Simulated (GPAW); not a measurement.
# Core-hole calculation of the Se K edge in TiSe2 (P-3m1), part 2 of 3

What does one-electron theory with a core hole give for the Se K edge of TiSe2 (P-3m1)?

GPAW 26.7.0; X-ray absorption from dipole matrix elements to empty bands, plane-wave PAW LDA.

So far. Step 2 (Ground state of the crystal): The mesh shows no gap, so the system is treated as a metal and the core electron is put at the Fermi level (neutral cell). Step 3 (Spectrum without a core hole, Se atom 1): Main maxima below 30 eV (height): 2.8 eV (1.46), 11.0 eV (1.38), 22.4 eV (0.89) and 27.4 eV (0.92). A K edge sees empty p states; the first features are Se p mixed into the empty d states of the Ti neighbours, and the broad ones above probably into the cations' higher empty bands.

### Step 5. Spectrum with XCH, Se atom 1

The holes are 6.0 Å apart. In GPAW the data set carries the hole's charge, so charge=0 means a charged cell and charge=-1 a neutral one. The excited electron is kept in the cell, where it fills the lowest empty states and screens the hole. After the field has converged, empty bands are computed with the density fixed and the dipole matrix elements are summed.

xas.py reads:

```python
import numpy as np
from ase import Atoms
from ase.parallel import parprint, paropen
from gpaw import GPAW, PW, FermiDirac, Mixer, MixerDif, setup_paths
from gpaw.test import gen
setup_paths.insert(0, '.')
gen('Se', name='fch1s', xcname='LDA', corehole=(1, 0, 1), write_xml=True)
from gpaw.mpi import world
world.barrier()

atoms = Atoms('Se6Ti3',
    cell=[[0, 0, -6.004],
     [5.304, -3.06226583, 0],
     [-5.304, -3.06226583, 0]],
    scaled_positions=[[0.2552, 0, 0.66666667],
     [0.2552, 0.66666667, 0],
     [0.2552, 0.33333333, 0.33333333],
     [0.7448, 0.66666667, 0.66666667],
     [0.7448, 0.33333333, 0],
     [0.7448, 0, 0.33333333],
     [0, 0, 0],
     [0, 0.66666667, 0.33333333],
     [0, 0.33333333, 0.66666667]],
    pbc=True)
atoms.calc = calc = GPAW(legacy_gpaw=True, mode=PW(430, force_complex_dtype=True), xc='LDA', setups={0: 'fch1s'},
    kpts={'size': (4, 5, 5), 'gamma': True}, occupations=FermiDirac(0.1),
    charge=-1, mixer=Mixer(0.1, 5, 50), maxiter=150,
    convergence={'density': 0.0001, 'eigenstates': 1e-6}, txt='scf.txt')
energy = atoms.get_potential_energy() + calc.get_reference_energy()
ef = calc.get_fermi_level()
out = dict(energy=energy, fermi=ef, forces=atoms.get_forces().tolist())
parprint(f'all-electron energy {energy:.4f} eV, Fermi level {ef:.4f} eV')
ev = np.array([[calc.get_eigenvalues(k, s) for k in range(len(calc.get_ibz_k_points()))] for s in range(calc.get_number_of_spins())])
out['homo'], out['lumo'], out['counts'] = ev[ev < ef].max(), ev[ev > ef].min(), sorted(set((ev < ef).sum((0, 2)).tolist()))
out['filled'] = (ev[:, 0] < ef).sum(1).tolist()

from ase.units import Ha
from gpaw.xas import dipole_matrix_elements
nb = int(calc.get_number_of_electrons() / 2) + 134
top, nb = nb, nb + 8 + nb // 12
nscf = calc.fixed_density(kpts={'size': (5, 5, 5), 'gamma': True}, nbands=nb,
    convergence={'bands': top, 'eigenstates': 5e-3}, maxiter=60, txt='nscf.txt')
cell = atoms.cell.array
ops = [cell.T @ U.T @ np.linalg.inv(cell.T) for U in nscf.wfs.kd.symmetry.op_scc]
E = np.arange(-6, 34, 0.1)
fwhm = np.interp(E, [4, 25], [2.33, 3.5])
Y, X, zero, highest = 0, 0, 1e9, 1e9
for spin in range(nscf.get_number_of_spins()):
    wfs = nscf.wfs
    mine = wfs.bd.get_slice()  # this rank's bands
    A = dipole_matrix_elements(wfs.setups[0])
    eps = np.zeros((wfs.kd.nibzkpts, nb))
    d = np.zeros((3, A.shape[1], wfs.kd.nibzkpts, nb), complex)
    for kpt in wfs.kpt_u:
        if kpt.s == spin and 0 in kpt.P_ani:
            eps[kpt.k, mine] = kpt.eps_n * Ha
            d[:, :, kpt.k, mine] = (kpt.weight * wfs.nspins / 2) ** 0.5 * np.inner(A, kpt.P_ani[0])
    world.sum(eps)
    world.sum(d)
    T = np.einsum('amkn,bmkn->abkn', d, d.conj()).real
    T = sum(np.einsum('ai,ijkn,bj->abkn', R, T, R) for R in ops) / len(ops)
    empty = eps > ef
    zero, highest = min(zero, eps[empty].min()), min(highest, eps[:, top - 1].min())
    lines = [(eps, T, empty)] if spin == 0 else lines + [(eps, T, empty)]
for eps, T, empty in lines:
    f = np.einsum('aakn->akn', T).reshape(3, -1)
    x = eps.ravel() - zero
    w = np.interp(x, E, fwhm) / 2.35482
    g = np.exp(-0.5 * ((E[:, None] - x) / w) ** 2) / (w * (2 * np.pi) ** 0.5)
    Y = Y + (f * empty.ravel()) @ g.T
    X = X + (f * ~empty.ravel()) @ g.T
out.update(E=E.round(2).tolist(), xas=Y.tolist(), xes=X.tolist(), zero=zero, valid=highest - zero, nk=len(eps), nb=nb)
for i in range(0, len(E), 10):
    parprint(f'{E[i]:7.2f}', *(f'{v:10.3e}' for v in Y[:, i]))
import json
with paropen('out.json', 'w') as f:
    json.dump(out, f)
```

Started as:

```
$ OMP_NUM_THREADS=1 mpirun -n 4 gpaw python xas.py
```

Numbers of over 12 decimals in the logs are rounded to 6 here.

The log of the run:

```text
Input parameters:
  charge: -1
  convergence: {density: 0.0001,
                eigenstates: 1e-06}
  kpts: {gamma: True,
         size: (4, 5, 5)}
  maxiter: 150
  mixer: {backend: pulay,
          beta: 0.1,
          method: separate,
          nmaxold: 5,
          weight: 50}
  mode: {ecut: 430.0,
         force_complex_dtype: True,
         name: pw}
  occupations: {fixmagmom: False,
                name: fermi-dirac,
                width: 0.1}
  setups: {0: fch1s}

Initialize ...

[... PAW data sets ...]

Reference energy: -452943.706470  # eV

Spin-paired calculation

[... convergence settings ...]
Symmetries present (total): 1
  [... symmetry matrices ...]

100 k-points: 4 x 5 x 5 Monkhorst-Pack grid + [1/8,0.000000,0.000000]
51 k-points in the irreducible part of the Brillouin zone
       k-points in crystal coordinates                weights
   0:     0.00000000    0.00000000    0.00000000          1/100
   1:     0.00000000    0.00000000    0.20000000          2/100
   2:     0.00000000    0.00000000    0.40000000          2/100
   3:     0.00000000    0.20000000   -0.40000000          2/100
   4:     0.00000000    0.20000000   -0.20000000          2/100
   5:     0.00000000    0.20000000    0.00000000          2/100
   6:     0.00000000    0.20000000    0.20000000          2/100
   7:     0.00000000    0.20000000    0.40000000          2/100
   8:     0.00000000    0.40000000   -0.40000000          2/100
   9:     0.00000000    0.40000000   -0.20000000          2/100
          ...
  50:     0.50000000    0.40000000    0.40000000          2/100

Wave functions: Plane wave expansion
  Cutoff energy: 430.000 eV
  Number of coefficients (min, max): 3908, 3972
  Pulay-stress correction: 0.000000 eV/Ang^3 (de/decut=0.000000)
  Using FFTW library
  Wavefunction extrapolation:
    Improved wavefunction reuse through dual PAW basis

Occupation numbers: Fermi-Dirac:
  width: 0.1000  # eV

Eigensolver
   Davidson(niter=2)

Densities:
  Coarse grid: 30*30*30 grid
  Fine grid: 60*60*60 grid
  Total Charge: 0.000000

Density mixing:
  Method: separate
  Backend: pulay
  Linear mixing parameter: 0.1
  old densities: 5
  Width of damping distribution: 1.1
  Damping of long wavelength oscillations: 50

[... Hamiltonian set-up ...]
Number of atoms: 9
Number of atomic orbitals: 63
Number of bands in calculation: 48
Number of valence electrons: 73
Bands to converge: occupied

... initialized

Initializing position-dependent things.

Density initialized from atomic densities
Creating initial wave functions:
  48 bands from LCAO basis set

                  Ti
            Ti       Ti

        Se       Se       Se

             Se       Se
                Se

Atomic positions and initial magnetic moments

Positions:
   0 Se    -3.536000   -2.041511   -1.532221    ( 0.0000,  0.0000,  0.0000)
   1 Se     3.536000   -2.041511   -1.532221    ( 0.0000,  0.0000,  0.0000)
   2 Se     0.000000   -2.041511   -1.532221    ( 0.0000,  0.0000,  0.0000)
   3 Se    -0.000000   -4.083021   -4.471779    ( 0.0000,  0.0000,  0.0000)
   4 Se     1.768000   -1.020755   -4.471779    ( 0.0000,  0.0000,  0.0000)
   5 Se    -1.768000   -1.020755   -4.471779    ( 0.0000,  0.0000,  0.0000)
   6 Ti     0.000000    0.000000    0.000000    ( 0.0000,  0.0000,  0.0000)
   7 Ti     1.768000   -3.062266    0.000000    ( 0.0000,  0.0000,  0.0000)
   8 Ti    -1.768000   -3.062266    0.000000    ( 0.0000,  0.0000,  0.0000)

Unit cell:
           periodic     x           y           z      points  spacing
  1. axis:    yes    0.000000    0.000000   -6.004000    30     0.2001
  2. axis:    yes    5.304000   -3.062266    0.000000    30     0.1768
  3. axis:    yes   -5.304000   -3.062266    0.000000    30     0.1768

  Lengths:   6.004000   6.124532   6.124532
  Angles:  120.000000  90.000000  90.000000

Effective grid spacing dv^(1/3) = 0.1933

iter:   1   -71.014124
iter:   2   -69.844250   -1.33  -1.22
iter:   3   -68.593402   -1.15  -1.27
iter:   4   -68.418840   -1.84  -1.42
iter:   5   -68.355219   -1.76  -1.56
iter:   6   -68.329026   -2.52  -1.76
iter:   7   -68.335312c  -2.59  -2.17
iter:   8   -68.320110c  -3.01  -2.42
iter:   9   -68.319722c  -3.95  -2.78
iter:  10   -68.319203c  -4.56  -2.86
iter:  11   -68.319410c  -4.41  -3.03
iter:  12   -68.319048c  -4.87  -3.24
iter:  13   -68.319090c  -5.57  -3.51
iter:  14   -68.319146c  -5.86  -3.62
iter:  15   -68.319087c  -6.26c -3.71
iter:  16   -68.319119c  -6.99c -3.98
iter:  17   -68.319123c  -7.19c -4.19c

Converged after 17 iterations.

Dipole moment: (-0.129843, -0.074967, 0.249185) |e|*Ang

Energy contributions relative to reference atoms: (reference = -452943.706470)

Kinetic:        +83.888205
Potential:      -89.389355
External:        +0.000000
XC:             -62.448553
Entropy (-ST):   -0.156328
Local:           -0.291255
SIC:             +0.000000
--------------------------
Free energy:    -68.397287
Extrapolated:   -68.319123

Showing only first 2 kpts
 Kpt  Band  Eigenvalues  Occupancy
  0    34      6.25353    1.20631
  0    35      6.25354    1.20630
  0    36      6.57149    0.11894
  0    37      6.57160    0.11882

  1    34      5.57041    1.99858
  1    35      5.95287    1.93697
  1    36      6.65683    0.05246
[...]
Fermi level: 6.29540

No gap
No difference between direct/indirect transitions

Forces in eV/Ang:
  0 Se    0.00000    0.00001   -0.58041
  1 Se   -0.00001   -0.00002    0.18149
  2 Se    0.00001   -0.00002    0.18149
  3 Se   -0.07662    0.04426   -0.39616
  4 Se    0.00000   -0.08846   -0.39615
  5 Se    0.07662    0.04426   -0.39616
  6 Ti   -0.76812   -0.44349    0.46840
  7 Ti   -0.00000    0.88694    0.46844
  8 Ti    0.76812   -0.44349    0.46840
Scalar-relativistic atomic LDA calculation for Se (Selenium, Z=34)
Core hole in 1s state (1s occupation: 1.0)
600 radial gridpoints.
|------------------------------------------------|
|------------------------------------------------|
[... the atom generator's iteration count ...]

Energy contributions:
-------------------------
Kinetic:    +1992.176532
XC:           -74.936171
Potential:  -3877.301897
-------------------------
Total:      -1960.061536

state      eigenvalue         ekin         rmax
-----------------------------------------------
1s^1.0 :  -473.814066   594.491378        0.029
2s^2.0 :   -62.777713   119.273514        0.162
2p^6.0 :   -56.419235   117.661311        0.128
3s^2.0 :    -8.945456    28.579454        0.490
3p^6.0 :    -6.765340    26.386029        0.482
3d^10.0:    -2.900021    21.587394        0.429
4s^2.0 :    -1.105925     4.504829        1.414
4p^4.0 :    -0.649487     3.202895        1.619
-----------------------------------------------
(units: Bohr and Hartree)

Generating PAW setup
Kinetic energy of the core from tauc = 1992.701230
Cutoffs:
rc(s)=1.600
rc(p)=1.900
rc(d)=1.600
rc(vbar)=1.440
rc(comp)=1.600
rc(nct)=1.900

Kinetic energy of the core states: 1970.355293
Charge: 1.0
Core electrons: 27.0
Valence electrons: 6.0
Pseudo-core charge: 0.688517
Shape function alpha=3.906
Pseudo-electron charge 7.123653
state    eigenvalue         norm
--------------------------------
4s(2) :    -1.105925     1.147115
*s    :    -0.105925
4p(4) :    -0.649487     1.035227
*p    :     0.350513
*d    :     0.000000
--------------------------------

Diagonalizing with gridspacing h=0.050

state   all-electron     PAW
-------------------------------
4s:      -1.105925    -1.106630
4p:      -0.649487    -0.650084
*d:                   -0.134651
*f:                   -0.017877
-------------------------------
all-electron energy -453012.0256 eV, Fermi level 6.2954 eV
[...]
31.00  8.931e-08  8.931e-08  1.029e-07
  32.00  9.381e-08  9.382e-08  1.045e-07
  33.00  9.740e-08  9.740e-08  1.029e-07
```

The job ended after 2.2 min (4 MPI ranks of AMD EPYC 9R14 (Zen 4), shared host; peak memory 0.61 GiB).

The Se K spectrum, Se atom 1, excited-electron core hole (neutral cell) (energy from the lowest empty level; intensity scaled to a mean of 1 over the first 20 eV; polarised curves are means over the symmetry-equivalent atoms):

| E (eV) | isotropic | ε ⊥ c | ε ∥ c |
| --- | --- | --- | --- |
| -2.0 | 0.02 | 0.02 | 0.02 |
| -0.5 | 0.30 | 0.33 | 0.24 |
| 1.0 | 0.95 | 1.04 | 0.77 |
| 2.5 | 1.25 | 1.27 | 1.22 |
| 4.0 | 0.58 | 0.53 | 0.68 |
| 5.5 | 0.43 | 0.36 | 0.56 |
| 7.0 | 0.98 | 0.91 | 1.12 |
| 8.5 | 1.42 | 1.43 | 1.41 |
| 10.0 | 1.51 | 1.57 | 1.39 |
| 11.5 | 1.33 | 1.37 | 1.26 |
| 13.0 | 1.08 | 1.14 | 0.97 |
| 14.5 | 0.97 | 0.99 | 0.93 |
| 16.0 | 0.88 | 0.84 | 0.96 |
| 17.5 | 0.82 | 0.79 | 0.87 |
| 19.0 | 0.86 | 0.87 | 0.84 |
| 20.5 | 0.94 | 0.95 | 0.91 |
| 22.0 | 0.94 | 0.93 | 0.95 |
| 23.5 | 0.94 | 0.94 | 0.93 |
| 25.0 | 0.96 | 0.97 | 0.96 |
| 26.5 | 1.00 | 0.99 | 1.01 |
| 28.0 | 1.03 | 1.01 | 1.06 |
| 29.5 | 1.05 | 1.01 | 1.14 |
| 31.0 | 1.11 | 1.05 | 1.22 |

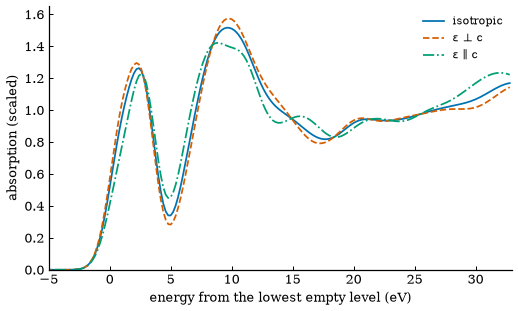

The Se K edge, Se atom 1, excited-electron core hole (neutral cell): main maxima at 2.4 and 9.6 eV.

Main maxima below 30 eV (height): 2.4 eV (1.26) and 9.6 eV (1.52). 

### Step 6. Cell without a hole, the energy reference

The cell and mesh change for the next run, so it gets a reference energy of its own.

scf.py reads:

```python
import numpy as np
from ase import Atoms
from ase.parallel import parprint, paropen
from gpaw import GPAW, PW, FermiDirac, Mixer, MixerDif, setup_paths
from gpaw.test import gen
setup_paths.insert(0, '.')
gen('Se', name='nch1s', xcname='LDA', corehole=(1, 0, 0), write_xml=True)
from gpaw.mpi import world
world.barrier()

atoms = Atoms('Se2Ti',
    cell=[[3.536, 0, 0],
     [-1.768, 3.06226583, 0],
     [0, 0, 6.004]],
    scaled_positions=[[0.66666667, 0.33333333, 0.7448],
     [0.33333333, 0.66666667, 0.2552],
     [0, 0, 0]],
    pbc=True)
atoms.calc = calc = GPAW(legacy_gpaw=True, mode=PW(430, force_complex_dtype=True), xc='LDA', setups={0: 'nch1s'},
    kpts={'size': (8, 8, 4), 'gamma': True}, occupations=FermiDirac(0.1),
    charge=0, mixer=Mixer(0.1, 5, 50), maxiter=150,
    convergence={'density': 0.0001, 'eigenstates': 1e-6}, txt='scf.txt')
energy = atoms.get_potential_energy() + calc.get_reference_energy()
ef = calc.get_fermi_level()
out = dict(energy=energy, fermi=ef, forces=atoms.get_forces().tolist())
parprint(f'all-electron energy {energy:.4f} eV, Fermi level {ef:.4f} eV')
ev = np.array([[calc.get_eigenvalues(k, s) for k in range(len(calc.get_ibz_k_points()))] for s in range(calc.get_number_of_spins())])
out['homo'], out['lumo'], out['counts'] = ev[ev < ef].max(), ev[ev > ef].min(), sorted(set((ev < ef).sum((0, 2)).tolist()))
out['filled'] = (ev[:, 0] < ef).sum(1).tolist()
import json
with paropen('out.json', 'w') as f:
    json.dump(out, f)
```

Started as:

```
$ OMP_NUM_THREADS=1 mpirun -n 4 gpaw python scf.py
```

The log of the run:

```text
Input parameters:
  convergence: {density: 0.0001,
                eigenstates: 1e-06}
  kpts: {gamma: True,
         size: (8, 8, 4)}
  maxiter: 150
  mixer: {backend: pulay,
          beta: 0.1,
          method: separate,
          nmaxold: 5,
          weight: 50}
  mode: {ecut: 430.0,
         force_complex_dtype: True,
         name: pw}
  occupations: {fixmagmom: False,
                name: fermi-dirac,
[...]
4s(2) :    -0.642093     1.095786
*s    :     0.357907
4p(4) :    -0.244602     1.027373
*p    :     0.755398
*d    :     0.000000
--------------------------------

Diagonalizing with gridspacing h=0.050

state   all-electron     PAW
-------------------------------
4s:      -0.642093    -0.642657
4p:      -0.244602    -0.244988
*d:                    0.040490
*f:                    0.073581
-------------------------------
all-electron energy -155227.4486 eV, Fermi level 5.9973 eV
[key lines of the parts left out:]
Converged after 13 iterations.
Dipole moment: (0.000000, -0.000000, -0.000000) |e|*Ang
Free energy:    -19.167120
Fermi level: 5.99733
```

It took 9.2 s on 4 MPI ranks; peak memory 0.18 GiB.

(Part 2 of 3 ends here.)

[Banner, clock and machine lines of the logs are left out without a mark of their own.]

[Logs are printed without paths, hosts, clocks, repeated set-up lines and the standing remarks that a program may print on its own settings, such as how far it seeks lower states.]

[Hosts, paths, dates, database ids (printed as entryN), source tags and the programs' standing remarks are cut or masked in the printed files.]

[Lists of maxima count a maximum above −3 eV only where it reaches 4 % of the highest in the window and stands out from its surroundings by 2 % of it (1.5 % where it reaches 55 %); shoulders and weaker maxima are passed over, and of the rest the first, up to two pre-edge ones and the few strongest are named.]
